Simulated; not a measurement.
# AlLiH₂ (triplet): one geometry, many settings

Aim: run AlLiH₂ (triplet) at one geometry under a spread of methods and options, and see what each costs and gives.

Program: an electronic-structure code, Gaussian basis. Level of theory: the settings change from run to run. These are calculated values, not measurements.

17 further runs of the same task are left out: 8 for a known fault of the program, 3 that didn't finish, 6 set aside as unsound or not needed. Runs told in other sessions of the task aren't counted.

## Step 1: What is computed

The geometry is a PBE0/def2-TZVP stationary point (not a proven minimum) of the parent state, kept for this charge and spin.

4 atoms, charge 0, spin multiplicity 3.

Atoms are counted from 1 here; the program's logs count them from 0.

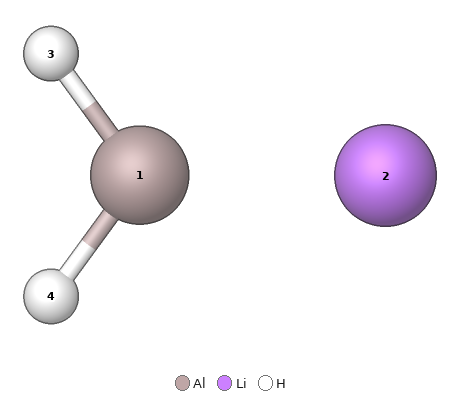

The geometry (aluminium light grey, lithium purple, hydrogen white); atoms are numbered from 1 in the order of the file.

## Step 2: BCCD(T) on UHF/cc-pVDZ

Contents of in.yaml:

```yaml
crystal:
  periodic: [false, false, false]
  atoms:
    - {symbol: Al, position_ang: [0.000000, 0.000000, 0.456228]}
    - {symbol: Li, position_ang: [0.000000, 0.000000, -2.182594]}
    - {symbol: H, position_ang: [0.000000, 1.307862, 1.408637]}
    - {symbol: H, position_ang: [0.000000, -1.307862, 1.408637]}
basis:
  gaussian: {orbitals: cc-pVDZ}
magnetization: {spin_polarized: true, initial_magnetization: 2}
correlation: {method: bccd_t, electrons: outside_noble_gas}
output: {forces: true}
```

Launch:

```
dft run in.yaml --threads 1 --pin off --events-out ev --progress --plain --max-ram 2393MiB
```

What it wrote:

```text
Functional definition: HF
  name "HF"
  cite "Fock, Z. Phys. 61, 126 (1930) doi:10.1007/BF01340294"
  parent pbe
  exchange = exact_x
  correlation = 0
396 factors; integrals over basis functions are off by at most 1.1e-3 eV
mean field evaluation 1: about -6813.8671 eV, gradient 7.0e0 eV
mean field evaluation 2: about -6813.8735 eV, gradient 7.0e0 eV
mean field evaluation 4: about -6815.0654 eV, gradient 1.3e0 eV
mean field evaluation 8: about -6815.1605 eV, gradient 4.7e-3 eV
mean field evaluation 16: about -6815.1340 eV, gradient 2.2e-1 eV
mean field evaluation 32: about -6815.1587 eV, gradient 2.0e-1 eV
mean field evaluation 64: about -6814.5752 eV, gradient 1.2e-1 eV
mean field evaluation 96: about -6811.2111 eV, gradient 5.6e-3 eV
mean field evaluation 128: about -6811.9043 eV, gradient 8.8e-4 eV
mean field evaluation 160: about -6813.9708 eV, gradient 1.2e-3 eV
mean field evaluation 192: about -6811.8917 eV, gradient 1.1e0 eV
mean field evaluation 224: about -6813.9708 eV, gradient 4.3e-3 eV
mean field evaluation 256: about -6812.2458 eV, gradient 3.2e0 eV
mean field evaluation 288: about -6813.9708 eV, gradient 4.4e-4 eV
mean field -6815.16044874 eV, -250.4525270095 hartree, gradient 6.1e-6 eV, S^2 2.001790; 12 other end points of the search recorded, 0 dependent functions left out
determinant -6815.16044874 eV, -250.4525270095 hartree, with singles and doubles -6817.48011090 eV, -250.5377730216 hartree
determinant -6814.57550887 eV, -250.4310308657 hartree, with singles and doubles -6816.70863991 eV, -250.5094219856 hartree
determinant -6813.97079095 eV, -250.4088078921 hartree, with singles and doubles -6816.15251980 eV, -250.4889849486 hartree
determinant -6812.47761673 eV, -250.3539347517 hartree, with singles and doubles -6814.84117516 eV, -250.4407939219 hartree
determinant -6812.02463339 eV, -250.3372879209 hartree, with singles and doubles -6814.69854551 eV, -250.4355523790 hartree
determinant -6811.90426185 eV, -250.3328643484 hartree, with singles and doubles -6814.12409307 eV, -250.4144416411 hartree
6 core orbitals not correlated: weight in the atoms' cores, before any rotation towards them, 1.000 or more for the frozen orbitals, at most 0.000 for the correlated occupied ones
reference -6815.16044874 eV, -250.4525270095 hartree; 4, 2 occupied and 32, 34 virtual orbitals, 396 factors
second order -1.72617217 eV of doubles, -0.00000000 eV of singles
cycle   1  -2.31493454 eV  change   -6.1e-2 eV  update   1.5e-2
cycle   2  -2.31747181 eV  change   -2.5e-3 eV  update   5.5e-3
cycle   3  -2.31910838 eV  change   -1.6e-3 eV  update   2.0e-3
cycle   4  -2.31970482 eV  change   -6.0e-4 eV  update   9.1e-4
cycle   5  -2.31987139 eV  change   -1.7e-4 eV  update   4.7e-4
cycle   6  -2.31990717 eV  change   -3.6e-5 eV  update   2.1e-4
cycle   7  -2.31991592 eV  change   -8.8e-6 eV  update   8.0e-5
cycle   8  -2.31991555 eV  change    3.7e-7 eV  update   2.8e-5
cycle   9  -2.31991249 eV  change    3.1e-6 eV  update   1.1e-5
cycle  10  -2.31991163 eV  change    8.6e-7 eV  update   3.8e-6
cycle  11  -2.31991181 eV  change   -1.8e-7 eV  update   1.5e-6
cycle  12  -2.31991200 eV  change   -1.9e-7 eV  update   6.2e-7
cycle  13  -2.31991210 eV  change   -1.0e-7 eV  update   2.8e-7
perturbative correction -0.05043997 eV, -0.0018536348 hartree
the calculation of the forces begins
Total energy: -6817.53080082 eV, -250.5396358416 hartree
Atom 0 at     0.000000     0.000000     0.456228 Å, force     0.000000    -0.000000     1.033072 eV/Å
Atom 1 at     0.000000     0.000000    -2.182594 Å, force    -0.000000    -0.000000     0.108992 eV/Å
Atom 2 at     0.000000     1.307862     1.408637 Å, force    -0.000000     0.210160    -0.571032 eV/Å
Atom 3 at     0.000000    -1.307862     1.408637 Å, force    -0.000000    -0.210160    -0.571032 eV/Å
Dipole moment:     0.000000    -0.000000    -1.524579 e Å
```

Run time: 5 s. Hardware: 1 thread of Intel Xeon at 2.60GHz, shared host.

From the report: ⟨S²⟩ of the determinant 2.002 (pure triplet: 2.00); correlation -2.3704 eV; largest double amplitude 0.03.

## Step 3: BCCD on UHF/6-31G*

in.yaml: that of step 2 with these lines changed.

```diff
@@ -8,5 +8,6 @@
 basis:
-  gaussian: {orbitals: cc-pVDZ}
+  gaussian: {orbitals: "6-31G*"}
 magnetization: {spin_polarized: true, initial_magnetization: 2}
-correlation: {method: bccd_t, electrons: outside_noble_gas}
+correlation: {method: bccd, electrons: valence}
+scf: {lower_state_search: full}
 output: {forces: true}
```

Same command.

What it wrote:

```text
Functional definition: HF
  name "HF"
  cite "Fock, Z. Phys. 61, 126 (1930) doi:10.1007/BF01340294"
  parent pbe
  exchange = exact_x
  correlation = 0
370 factors; integrals over basis functions are off by at most 9.4e-4 eV
mean field evaluation 1: about -6813.4009 eV, gradient 6.8e0 eV
mean field evaluation 2: about -6813.4216 eV, gradient 6.9e0 eV
mean field evaluation 4: about -6814.4958 eV, gradient 1.2e0 eV
mean field evaluation 8: about -6814.5820 eV, gradient 2.1e-1 eV
mean field evaluation 16: about -6814.2256 eV, gradient 2.7e0 eV
mean field evaluation 32: about -6814.0887 eV, gradient 2.2e-6 eV
mean field evaluation 64: about -6814.0867 eV, gradient 1.8e-1 eV
mean field evaluation 96: about -6813.2691 eV, gradient 8.1e-1 eV
mean field evaluation 128: about -6814.5786 eV, gradient 3.2e-1 eV
mean field evaluation 160: about -6814.5733 eV, gradient 5.2e-1 eV
mean field evaluation 192: about -6814.0887 eV, gradient 8.8e-3 eV
mean field evaluation 224: about -6811.9822 eV, gradient 2.8e0 eV
mean field evaluation 256: about -6813.1133 eV, gradient 6.6e0 eV
mean field evaluation 288: about -6812.1313 eV, gradient 2.4e0 eV
mean field evaluation 320: about -6811.2020 eV, gradient 7.9e-1 eV
mean field evaluation 352: about -6814.5839 eV, gradient 1.1e-2 eV
mean field evaluation 384: about -6811.9701 eV, gradient 7.3e-4 eV
mean field evaluation 416: about -6813.2941 eV, gradient 2.7e-1 eV
mean field evaluation 448: about -6811.9140 eV, gradient 1.0e0 eV
mean field evaluation 480: about -6811.1746 eV, gradient 5.5e-4 eV
mean field evaluation 512: about -6814.4309 eV, gradient 1.8e0 eV
mean field evaluation 544: about -6813.4183 eV, gradient 7.6e-2 eV
mean field evaluation 576: about -6811.1962 eV, gradient 5.0e-1 eV
mean field evaluation 608: about -6809.4676 eV, gradient 1.6e0 eV
mean field -6814.58393416 eV, -250.4313404894 hartree, gradient 3.3e-6 eV, S^2 2.001717; 16 other end points of the search recorded, 0 dependent functions left out
determinant -6814.58393416 eV, -250.4313404894 hartree, with singles and doubles -6816.39767091 eV, -250.4979940857 hartree
determinant -6814.08874873 eV, -250.4131427606 hartree, with singles and doubles -6815.73381809 eV, -250.4735979444 hartree
determinant -6813.41846161 eV, -250.3885101634 hartree, with singles and doubles -6815.08978656 eV, -250.4499302225 hartree
determinant -6811.97010752 eV, -250.3352841323 hartree, with singles and doubles -6813.82914079 eV, -250.4036023447 hartree
determinant -6811.46395576 eV, -250.3166833979 hartree, with singles and doubles -6813.76951296 eV, -250.4014110624 hartree
determinant -6811.17456026 eV, -250.3060483098 hartree, with singles and doubles -6812.91847512 eV, -250.3701359987 hartree
5 core orbitals not correlated: weight in the atoms' cores, before any rotation towards them, 1.000 or more for the frozen orbitals, at most 0.000 for the correlated occupied ones
reference -6814.58393416 eV, -250.4313404894 hartree; 5, 3 occupied and 28, 30 virtual orbitals, 370 factors
second order -1.31329194 eV of doubles, -0.00000000 eV of singles
cycle   1  -1.81829992 eV  change   -8.0e-2 eV  update   1.7e-2
cycle   2  -1.82357940 eV  change   -5.3e-3 eV  update   6.5e-3
cycle   3  -1.82576041 eV  change   -2.2e-3 eV  update   2.3e-3
cycle   4  -1.82656287 eV  change   -8.0e-4 eV  update   1.0e-3
cycle   5  -1.82675210 eV  change   -1.9e-4 eV  update   5.3e-4
cycle   6  -1.82676203 eV  change   -9.9e-6 eV  update   2.3e-4
cycle   7  -1.82676274 eV  change   -7.1e-7 eV  update   8.7e-5
cycle   8  -1.82676697 eV  change   -4.2e-6 eV  update   3.2e-5
cycle   9  -1.82676816 eV  change   -1.2e-6 eV  update   1.3e-5
cycle  10  -1.82676856 eV  change   -4.0e-7 eV  update   4.5e-6
cycle  11  -1.82676907 eV  change   -5.1e-7 eV  update   1.8e-6
cycle  12  -1.82676928 eV  change   -2.1e-7 eV  update   8.0e-7
cycle  13  -1.82676939 eV  change   -1.1e-7 eV  update   3.5e-7
cycle  14  -1.82676938 eV  change    1.2e-8 eV  update   1.4e-7
the calculation of the forces begins
Total energy: -6816.41070354 eV, -250.4984730259 hartree
Atom 0 at     0.000000     0.000000     0.456228 Å, force    -0.000000    -0.000000     0.930230 eV/Å
Atom 1 at     0.000000     0.000000    -2.182594 Å, force    -0.000000    -0.000000     0.131512 eV/Å
Atom 2 at     0.000000     1.307862     1.408637 Å, force     0.000000     0.290270    -0.530871 eV/Å
Atom 3 at     0.000000    -1.307862     1.408637 Å, force     0.000000    -0.290270    -0.530871 eV/Å
Dipole moment:     0.000000     0.000000    -1.484093 e Å
```

Run time: 4.5 s. Hardware: 1 thread of Intel Xeon at 2.60GHz, shared host.

From the report: ⟨S²⟩ of the determinant 2.002 (pure triplet: 2.00); correlation -1.8268 eV; largest double amplitude 0.03.

## Step 4: MP2 on ROHF/cc-pVDZ

Contents of in.yaml:

```yaml
crystal:
  periodic: [false, false, false]
  atoms:
    - {symbol: Al, position_ang: [0.000000, 0.000000, 0.456228]}
    - {symbol: Li, position_ang: [0.000000, 0.000000, -2.182594]}
    - {symbol: H, position_ang: [0.000000, 1.307862, 1.408637]}
    - {symbol: H, position_ang: [0.000000, -1.307862, 1.408637]}
basis:
  gaussian: {orbitals: cc-pVDZ, fitting: {mean_field: def2-universal-jkfit}}
magnetization: {spin_polarized: false, initial_magnetization: 2}
hamiltonian: {pseudopotentials: {relativity: scalar}}
correlation: {method: mp2, electrons: outside_noble_gas}
scf: {lower_state_search: off}
output: {forces: true}
```

The command is unchanged.

What it wrote:

```text
Functional definition: HF
  name "HF"
  cite "Fock, Z. Phys. 61, 126 (1930) doi:10.1007/BF01340294"
  parent pbe
  exchange = exact_x
  correlation = 0
these checks for a lower state are left out or cut short: starts, cluster_reference, orbital_swaps, neighbouring_geometries, increment
215 factors; integrals over basis functions are off by at most 4.1e-1 eV
mean field evaluation 1: about -6824.7593 eV, gradient 7.5e0 eV
mean field evaluation 2: about -6825.7095 eV, gradient 2.7e0 eV
mean field evaluation 4: about -6825.8969 eV, gradient 2.3e-1 eV
mean field -6825.89821904 eV, -250.8471327896 hartree, gradient 1.4e-6 eV, S^2 2.000000; 0 other end points of the search recorded, 0 dependent functions left out
6 core orbitals not correlated: weight in the atoms' cores, before any rotation towards them, 1.000 or more for the frozen orbitals, at most 0.000 for the correlated occupied ones
reference -6825.89821904 eV, -250.8471327896 hartree; 4, 2 occupied and 32, 34 virtual orbitals, 215 factors
second order -1.72050064 eV of doubles, -0.00954688 eV of singles
the calculation of the forces begins
mean field evaluation 8: about -6825.8982 eV, gradient 1.4e-6 eV
Total energy: -6827.62826656 eV, -250.9107108635 hartree
Relativity: scalar
Atom 0 at     0.000000     0.000000     0.456228 Å, force     0.000000    -0.000000     1.192371 eV/Å
Atom 1 at     0.000000     0.000000    -2.182594 Å, force    -0.000000    -0.000000     0.109764 eV/Å
Atom 2 at     0.000000     1.307862     1.408637 Å, force     0.000000     0.129597    -0.651068 eV/Å
Atom 3 at     0.000000    -1.307862     1.408637 Å, force    -0.000000    -0.129597    -0.651068 eV/Å
Dipole moment:     0.000000     0.000000    -1.538704 e Å
Checks for a lower state left out: starts, cluster_reference, orbital_swaps, neighbouring_geometries, increment
```

It took 0.24 s on 1 thread of Intel Xeon at 2.60GHz, shared host.

## Step 5: CASCI(8,5)/STO-3G

Contents of in.yaml:

```yaml
crystal:
  periodic: [false, false, false]
  atoms:
    - {symbol: Al, position_ang: [0.000000, 0.000000, 0.456228]}
    - {symbol: Li, position_ang: [0.000000, 0.000000, -2.182594]}
    - {symbol: H, position_ang: [0.000000, 1.307862, 1.408637]}
    - {symbol: H, position_ang: [0.000000, -1.307862, 1.408637]}
basis:
  gaussian: {orbitals: STO-3G, point_charges: [{charge: 1.00, position_ang: [2.577, -0.505, 0.002]}]}
magnetization: {spin_polarized: false, initial_magnetization: 2}
correlation: {active_space: {window: {electrons: 8, orbitals: 5}, fixed_orbitals: true}}
output: {forces: true}
```

Same command.

What it wrote:

```text
Functional definition: HF
  name "HF"
  cite "Fock, Z. Phys. 61, 126 (1930) doi:10.1007/BF01340294"
  parent pbe
  exchange = exact_x
  correlation = 0
179 factors; integrals over basis functions are off by at most 2.6e-4 eV
mean field evaluation 1: about -6730.7026 eV, gradient 1.1e1 eV
mean field evaluation 2: about -6730.7681 eV, gradient 1.1e1 eV
mean field evaluation 4: about -6731.8501 eV, gradient 1.1e0 eV
mean field evaluation 8: about -6732.0261 eV, gradient 4.2e-1 eV
mean field evaluation 16: about -6732.0705 eV, gradient 3.7e-6 eV
mean field evaluation 32: about -6731.4923 eV, gradient 1.4e0 eV
mean field -6732.07045345 eV, -247.3990260029 hartree, gradient 3.7e-6 eV, S^2 2.000000; 7 other end points of the search recorded, 0 dependent functions left out
reference -6732.07045345 eV, -247.3990260029 hartree; 10, 8 occupied and 6, 8 virtual orbitals, 179 factors
state -6732.07046305 eV, -247.3990263560 hartree
the calculation of the forces begins
Total energy: -6732.07046305 eV, -247.3990263560 hartree
Atom 0 at     0.000000     0.000000     0.456228 Å, force    -2.896874     0.497256     3.989532 eV/Å
Atom 1 at     0.000000     0.000000    -2.182594 Å, force     1.003066    -0.169159     1.284168 eV/Å
Atom 2 at     0.000000     1.307862     1.408637 Å, force     0.521547    -1.871454    -2.253048 eV/Å
Atom 3 at     0.000000    -1.307862     1.408637 Å, force     0.682464     1.760200    -2.316915 eV/Å
Dipole moment:    -0.779996     0.104467     0.289834 e Å
```

Wall time 0.18 s (1 thread of Intel Xeon at 2.60GHz, shared host).

From the report: 25 determinants; active occupations 2.00, 2.00, 2.00, 1.00, 1.00. With so small a space the active step adds no correlation: the energy is the mean field's.

## Step 6: CCSDT(Q) on ROHF/cc-pVDZ

Contents of in.yaml:

```yaml
crystal:
  periodic: [false, false, false]
  atoms:
    - {symbol: Al, position_ang: [0.000000, 0.000000, 0.456228]}
    - {symbol: Li, position_ang: [0.000000, 0.000000, -2.182594]}
    - {symbol: H, position_ang: [0.000000, 1.307862, 1.408637]}
    - {symbol: H, position_ang: [0.000000, -1.307862, 1.408637]}
basis:
  gaussian: {orbitals: cc-pVDZ}
magnetization: {spin_polarized: false, initial_magnetization: 2}
correlation: {method: ccsdt_q, electrons: outside_noble_gas}
scf: {lower_state_search: full}
```

Launched as before.

What it wrote:

```text
Functional definition: HF
  name "HF"
  cite "Fock, Z. Phys. 61, 126 (1930) doi:10.1007/BF01340294"
  parent pbe
  exchange = exact_x
  correlation = 0
774 factors; integrals over basis functions are off by at most 2.5e-7 eV
mean field evaluation 1: about -6813.9905 eV, gradient 7.6e0 eV
mean field evaluation 2: about -6813.9971 eV, gradient 7.6e0 eV
mean field evaluation 4: about -6815.1235 eV, gradient 9.0e-1 eV
mean field evaluation 8: about -6815.1464 eV, gradient 3.9e-3 eV
mean field evaluation 16: about -6815.1206 eV, gradient 2.3e-1 eV
mean field evaluation 32: about -6814.8190 eV, gradient 8.8e-1 eV
mean field evaluation 64: about -6798.7528 eV, gradient 2.4e1 eV
mean field evaluation 96: about -6813.9387 eV, gradient 4.7e-5 eV
mean field evaluation 128: about -6814.5470 eV, gradient 4.0e-4 eV
mean field evaluation 160: about -6811.1821 eV, gradient 2.1e-1 eV
mean field evaluation 192: about -6811.8788 eV, gradient 1.5e-4 eV
mean field evaluation 224: about -6812.6693 eV, gradient 3.4e0 eV
mean field evaluation 256: about -6811.1806 eV, gradient 5.0e-3 eV
mean field evaluation 288: about -6815.1417 eV, gradient 5.0e-1 eV
mean field evaluation 320: about -6811.1809 eV, gradient 1.9e-1 eV
mean field evaluation 352: about -6813.8958 eV, gradient 1.9e-1 eV
mean field evaluation 384: about -6812.4600 eV, gradient 2.6e-2 eV
mean field evaluation 416: about -6811.1807 eV, gradient 2.3e-2 eV
mean field -6815.14644939 eV, -250.4520125430 hartree, gradient 2.6e-6 eV, S^2 2.000000; 15 other end points of the search recorded, 0 dependent functions left out
mean field evaluation 448: about -6815.1582 eV, gradient 2.2e-1 eV
mean field evaluation 480: about -6814.5755 eV, gradient 6.2e-2 eV
determinant -6815.14644939 eV, -250.4520125430 hartree, with singles and doubles -6817.47918867 eV, -250.5377391301 hartree
determinant -6814.54699623 eV, -250.4299830455 hartree, with singles and doubles -6816.70640411 eV, -250.5093398216 hartree
determinant -6813.93871360 eV, -250.4076290712 hartree, with singles and doubles -6816.15119183 eV, -250.4889361466 hartree
determinant -6812.45999206 eV, -250.3532870568 hartree, with singles and doubles -6814.83557993 eV, -250.4405883010 hartree
determinant -6811.87877785 eV, -250.3319278287 hartree, with singles and doubles -6814.12654840 eV, -250.4145318728 hartree
6 core orbitals not correlated: weight in the atoms' cores, before any rotation towards them, 1.000 or more for the frozen orbitals, at most 0.000 for the correlated occupied ones
reference -6815.14644939 eV, -250.4520125430 hartree; 4, 2 occupied and 32, 34 virtual orbitals, 774 factors
second order -1.72648321 eV of doubles, -0.00949589 eV of singles
cycle   1  -2.13907941 eV  change   -4.0e-1 eV  update   6.1e-2
cycle   2  -2.37408149 eV  change   -2.4e-1 eV  update   3.1e-2
cycle   3  -2.39785424 eV  change   -2.4e-2 eV  update   1.3e-2
cycle   4  -2.40426286 eV  change   -6.4e-3 eV  update   6.0e-3
cycle   5  -2.40324237 eV  change    1.0e-3 eV  update   2.6e-3
cycle   6  -2.40266153 eV  change    5.8e-4 eV  update   1.4e-3
cycle   7  -2.40305294 eV  change   -3.9e-4 eV  update   6.0e-4
cycle   8  -2.40341018 eV  change   -3.6e-4 eV  update   2.7e-4
cycle   9  -2.40344835 eV  change   -3.8e-5 eV  update   1.3e-4
cycle  10  -2.40338623 eV  change    6.2e-5 eV  update   5.8e-5
cycle  11  -2.40337069 eV  change    1.6e-5 eV  update   2.7e-5
cycle  12  -2.40337536 eV  change   -4.7e-6 eV  update   1.2e-5
cycle  13  -2.40338234 eV  change   -7.0e-6 eV  update   6.2e-6
cycle  14  -2.40338886 eV  change   -6.5e-6 eV  update   3.5e-6
cycle  15  -2.40338994 eV  change   -1.1e-6 eV  update   1.8e-6
cycle  16  -2.40338941 eV  change    5.3e-7 eV  update   8.9e-7
cycle  17  -2.40338903 eV  change    3.8e-7 eV  update   4.7e-7
perturbative correction -0.00095001 eV, -0.0000349124 hartree
Total energy: -6817.55078844 eV, -250.5403703732 hartree
```

It took 10 s on 1 thread of Intel Xeon at 2.60GHz, shared host.

From the report: correlation -2.4043 eV; T1 0.029; largest double amplitude 0.04.

[end of part 1 of 2]
